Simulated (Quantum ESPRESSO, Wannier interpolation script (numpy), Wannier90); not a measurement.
# MnPd: anisotropy of the anomalous Hall effect, part 2 of 2

The moments of MnPd are set along different axes. Does the Hall vector follow them, and does its size change?

Quantum ESPRESSO and Wannier90; PBE, plane waves, spinors with spin–orbit coupling; Wannier interpolation.

So far. Step 6 (Sums over the zone): On the meshes from coarse to fine the spin Hall component z:xy at 100 K reads 48, 47 and 48 (hbar/e) S/cm. The last step changes it by about 2 %, so at the Fermi energy the sum has settled for this model. Step 7 (The state with spin–orbit coupling, Quantum ESPRESSO): The run ends ferromagnetic, in the typed pattern.

In doubt: a PseudoDojo file used here is known to give poor structures and forces, which bears on pressures, cells, forces and phonons.

### Step 9. Sums over the zone

Level of this step: Wannier interpolation of PBE plane-wave DFT on spinors with spin-orbit coupling, PseudoDojo norm-conserving fully relativistic potentials; rigid bands, intrinsic parts; majority spin along the axis (Wannier interpolation script (numpy)).

The same sums are made on Wannier90's model.

Input file berry.in:

```
seed = w
model = wannier90
reduce_mesh = true
fermi_energy = 17.50564
temperature = 100
threads = 4
electrons = 17
moments = 3.942 0.000 -0.000  0.348 0.000 0.000
meshes = 25 25 20  60 60 48  85 85 68
outer_window = 9.31 61.83
frozen_window = 9.31 20.51
l_leaves_out = 2 5  # p shells of the metals
broadening = 0.1
plane = -0.5 -0.0 -0.5  1 0 0  0 0 1
plane_points = 61
node_window = 0.2
node_mesh = 14
```

The run is started by

```bash
python berry.py berry.in
```

Log:

```text
Wannier interpolation of Berry-phase quantities

 bands 74, functions 36, k-points 100 (5 5 4), neighbours 6
 states in the outer window: 69 to 73; frozen: 20 to 24
 subspace: Omega_I = 23.9156 A^2 [...]; least singular value of the projections 2.02e-01; [...]; share on the trial orbitals 0.9923
 total spread 29.8014 A^2
   n      centre (A)                     spread (A^2)
   1   -0.6336    0.0105    0.0047     0.8789
   2    0.0198    0.6352    0.0021     0.8798
   3   -0.0041    0.0026   -0.6457     0.9044
   4    0.0014    0.0014   -0.6426     0.9027
   5    0.6380   -0.0008   -0.0024     0.8821
   6   -0.6383    0.0137   -0.0003     0.8822
[...]
sums are averaged over 8 operations of the point group (4 with time reversal)
 Fermi level of the model for 17 electrons at 100 K: 17.4970 eV (-9 meV from the typed one)
 model ready after 14 s

 anomalous Hall conductivity at the Fermi level (S/cm)
   mesh            T = 0: yz          zx          xy    |  T: yz          zx          xy       seconds   points summed
   25   25   20       -186.8         0.0         0.0  |      -191.1         0.0         0.0       8.3     12500
   60   60   48       -209.6         0.0         0.0  |      -210.9         0.0         0.0      21.9     34300
   85   85   68       -258.1         0.0         0.0  |      -246.7         0.0         0.0      46.0     72900
 mesh 25 25 20: spin Hall z:xy x:yz y:zx      22.7      16.5      47.9; orbital     818.5     721.3    1490.4; Nernst  -0.125   0.000   0.000
 mesh 60 60 48: spin Hall z:xy x:yz y:zx      45.3     -30.7      19.5; orbital     788.3     765.0    1267.7; Nernst  -0.520   0.000   0.000
 mesh 85 85 68: spin Hall z:xy x:yz y:zx      43.9     -16.7     -43.8; orbital     803.3     746.3    1234.2; Nernst  -0.391   0.000   0.000
 largest part removed by the averaging on the shifted mesh 25 25 20 (noise of model and mesh): ahc 25, shc 70, ohc 39

 at the Fermi level, T = 100 K: states below 17.001, density of states 0.862 /eV a cell
 anomalous Nernst conductivity yz zx xy (A/(m K)):    -0.391     0.000     0.000
 plasma energies xx yy zz (eV):    5.617    5.655    7.434
 spin moment of the model (muB):    4.395    0.000    0.000
 orbital moment about the atoms (muB):   0.0457   0.0000   0.0000
 spin Hall conductivity ((hbar/e) S/cm); rows current, columns field
   x         0.0        0.0        0.0
             0.0        0.0      -16.7
             0.0       21.4        0.0
   y         0.0        0.0     -402.6
             0.0        0.0        0.0
           -43.8        0.0        0.0
   z         0.0       43.9        0.0
          -119.9        0.0        0.0
             0.0        0.0        0.0
 orbital (atom-centred) Hall conductivity ((hbar/e) S/cm); rows current, columns field
   x         0.0        0.0        0.0
             0.0        0.0      746.3
             0.0    -1264.0        0.0
   y         0.0        0.0     -741.7
             0.0        0.0        0.0
          1234.2        0.0        0.0
   z         0.0      803.3        0.0
          -743.1        0.0        0.0
             0.0        0.0        0.0
[...]
curvature map on 61 x 61 points: largest |Omega| x y z (A^2)       79.0     1334.5      108.6

 touching points of neighbouring bands within 0.2 eV: 14 found (6 s; the search isn't exhaustive)
    k (fractional)              lower band  E-EF (eV)  Chern number
   0.4431  -0.3517   0.0025       16      -0.038       +1
   0.0202  -0.4992   0.4301       18       0.133 line or unresolved
   0.0208   0.4997  -0.4413       18       0.143       -1
  -0.0410  -0.4993  -0.3558       17       0.186       -1
  -0.4994   0.4918  -0.3205       16      -0.138 line or unresolved
   0.3228   0.2268   0.3390       17       0.094 line or unresolved
  -0.4985  -0.0431   0.4926       16      -0.088 line or unresolved
   0.4986  -0.0431  -0.4976       16      -0.089 line or unresolved
   0.4506   0.3604  -0.0006       16       0.125       +1
   0.3214  -0.1877   0.3599       17      -0.082 line or unresolved
   0.3217  -0.2000  -0.3538       17      -0.027 line or unresolved
  -0.4982  -0.0401  -0.4074       17       0.065       +1
  -0.0400  -0.4754  -0.4739       16      -0.128 line or unresolved
   0.4989  -0.0387   0.4003       17       0.076       -1

 done after 102 s
```

Wall time 1.7 min (4 threads of Arm Neoverse V2, shared host); peak memory 0.46 GiB.

The model follows the run's bands within 1.5 eV of the Fermi energy to 18 meV r.m.s. and 98 meV at worst, inside the 50 and 400 meV that were set as limits.

On the meshes from coarse to fine the Hall conductivity along the spin axis at 100 K reads -191, -211 and -247 S/cm. The last step changes it by about 14 %, so the sum is not converged.

On the meshes from coarse to fine the spin Hall component x:yz at 100 K reads 16, -31 and -17 (hbar/e) S/cm. The value is small, and the last step changes it by about 14.

T = 100 K, mesh [85, 85, 68]. Table of anomalous Hall conductivity, yz by shift of the Fermi energy, zero at the neutral filling:

```csv
shift of the Fermi energy (eV),"anomalous Hall conductivity, yz (S/cm)"
-1.4,-1780
-1.2,-1136
-1.0,-837
-0.8,-440
-0.6,-245
-0.4,-121
-0.2,-421
0.0,-247
0.2,-69
0.4,-116
0.6,-183
0.8,-213
1.0,-258
1.2,-329
1.4,-245
```

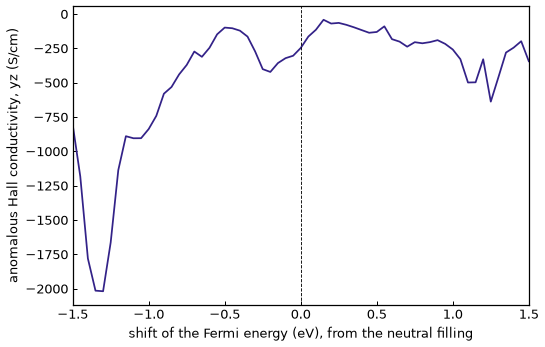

Anomalous Hall conductivity, yz, plotted against shift of the Fermi energy.

T = 100 K, mesh [85, 85, 68]. The spin Hall conductivity, x:yz by shift of the Fermi energy, zero at the neutral filling:

```csv
shift of the Fermi energy (eV),"spin Hall conductivity, x:yz ((hbar/e) S/cm)"
-1.4,811
-1.2,687
-1.0,698
-0.8,378
-0.6,194
-0.4,100
-0.2,-77.8
0.0,-16.7
0.2,2.1
0.4,-13.5
0.6,10.5
0.8,-23.9
1.0,51.2
1.2,-12.1
1.4,23.1
```

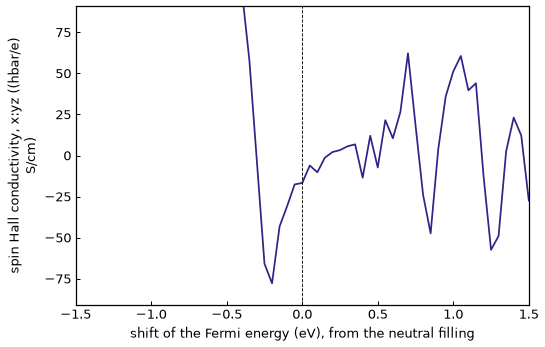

Spin Hall conductivity, x:yz, plotted against shift of the Fermi energy.

### Step 10. Trends

```csv
run,Hall conductivity along the spin axis (S/cm),"miss along the path near the Fermi energy, r.m.s. (eV)",Hall vector (S/cm)
"spin along (0.00, 0.00, 1.00)",-266,0.0176,"(0, 0, -266)"
"spin along (1.00, 0.00, 0.00)",-247,0.0177,"(-247, 0, 0)"
```

### Step 11. Results

* Hall conductivity along the spin axis, spin along (0.00, 0.00, 1.00): -266 S/cm, in doubt
* Hall conductivity along the spin axis, spin along (1.00, 0.00, 0.00): -247 S/cm, in doubt

In words: The part along the spin axis is -266 and -247 S/cm for the axes in turn; the spread, 19, is no larger than the last mesh step of the sums (53), so no anisotropy is resolved. In doubt for spin along (0.00, 0.00, 1.00): the Hall value (not converged in the mesh) and the spin Hall value (on the coarsest mesh the averaging over the point group removed a part that isn't small against it). In doubt for spin along (1.00, 0.00, 0.00): the Hall value (not converged in the mesh) and the spin Hall value (its sign changes between the meshes; on the coarsest mesh the averaging over the point group removed a part that isn't small against it). The free energy is lowest for spin along (0.00, 0.00, 1.00), by 0.068 meV a cell; on these meshes that difference is a rough guide at best. Only the intrinsic part is computed; wherever there are carriers, scattering adds side-jump and skew parts of either sign. The typed magnetic state was kept; it was not shown to be the lowest, and a real sample may order otherwise.

[Logs and program files are shortened in this print: banners, set-up blocks, solver, clock and traceback lines can be left out without a mark of their own.]

[Logs are printed without paths, hosts, clocks, repeated set-up lines and the standing remarks that a program may print on its own settings, such as how far it seeks lower states.]

[Hosts, paths, dates, database ids (printed as entryN), source tags and the programs' standing remarks are cut or masked in the printed files.]

[Where a cell is said to come from a database of computed structures, the database is the Materials Project.]

[Lattice constants of own cells that a recipe calls measured were typed without a cited source.]

[This study's Quantum ESPRESSO runs used version 7.5.]
